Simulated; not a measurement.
## H2: single-point calculation

- system: H2
- method: RKS wB97M-V/def2-TZVPP

The geometry comes from this level: PBE0-D4/def2-TZVP.

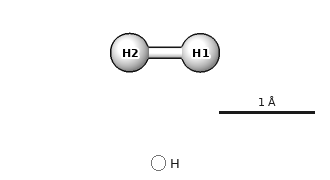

*The input geometry (ball-and-stick view, seen on its broad side; atoms are numbered from 1 in the order of the input).*

Bond lengths as drawn: H–H 0.75 Å.

Input:
```yaml
crystal:
  periodic: [false, false, false]
  atoms:
    - {symbol: H, position_ang: [0.683314, -2.024863, -2.092325]}
    - {symbol: H, position_ang: [0.837715, -1.857153, -1.381845]}
basis:
  gaussian: {orbitals: def2-TZVPP}
hamiltonian: {xc: {name: wB97M-V}}
```

Run on 4 threads of Arm Neoverse V1, 23 GiB of memory available, shared host.

Launch command:
```bash
dft run in.yaml --threads 4 --pin off --events-out ev --progress --plain --max-ram 9574MiB
```

Output:
```
Functional definition: wB97M-V
  name "wB97M-V"
  cite "Mardirossian & Head-Gordon, J. Chem. Phys. 144, 214110 (2016) doi:10.1063/1.4952647"
  cite "Becke, J. Chem. Phys. 107, 8554 (1997) doi:10.1063/1.475007"
  cite "Vydrov & Van Voorhis, J. Chem. Phys. 133, 244103 (2010) doi:10.1063/1.3521275"
  # Of w^i u^j: cxij and so on, Table III.
  parameter omega = 0.3/bohr
  parameter cx = 0.15
  parameter cx01 = 1.007
  parameter cx10 = 0.259
  parameter css00 = 0.443
  parameter css04 = -1.437
  parameter css10 = -4.535
  parameter css20 = -3.390
  parameter css43 = 4.278
  parameter cos00 = 1.000
  parameter cos10 = 1.358
  parameter cos20 = 2.924
  parameter cos21 = -8.812
  parameter cos60 = -1.390
  parameter cos61 = 9.142
  parameter b = 6.0
  parameter c = 0.01
  gx(w, u) = 1 - cx + cx01*u + cx10*w
  gss(w, u) = css00 + css04*u^4 + css10*w + css20*w^2 + css43*w^4*u^3
  gos(w, u) = cos00 + cos10*w + (cos20 + cos21*u)*w^2 + (cos60 + cos61*u)*w^6
  exchange = spin_sum(e_x_unif_sr(omega)*gx(b97_w, b97_u_x)) + cx*exact_x_sr(omega) + exact_x_lr(omega)
  correlation = spin_sum(e_c_pw_mod_same_spin*gss(b97_w, b97_u_same))
      + integral(e_c_pw_mod_opposite_spin*gos(b97_w_opposite, b97_u_opposite)) + vv10(b, c)
118 factors; their error is unknown
42 factors; integrals over basis functions are off by at most 3.0e-5 eV
mean field evaluation 1: about -31.5662 eV, gradient 3.7e0 eV
mean field evaluation 2: about -31.5930 eV, gradient 2.6e-1 eV
mean field evaluation 4: about -31.6015 eV, gradient 3.2e-1 eV
mean field evaluation 8: about -31.6011 eV, gradient 1.3e-4 eV
mean field -31.60111791 eV, -1.1613196631 hartree, gradient 7.3e-6 eV, S^2 0.000000; 0 other end points of the search recorded, 0 dependent functions left out
reference -31.60114216 eV, -1.1613205545 hartree; 1, 1 occupied and 27, 27 virtual orbitals, 118 factors
Total energy: -31.60114216 eV, -1.1613205545 hartree
```

Results in brief:

```tsv
quantity	value
outcome	converged
total energy	−31.6011 eV
SCF solution under orbital rotations	stable
peak memory	0.42 GiB
```

Timing: the wB97M-V/def2-TZVPP run behind this (2 atoms in its input) needed 0.2 s of wall time on 4 threads of Arm Neoverse V1. The machine was shared, and the program was a development build.
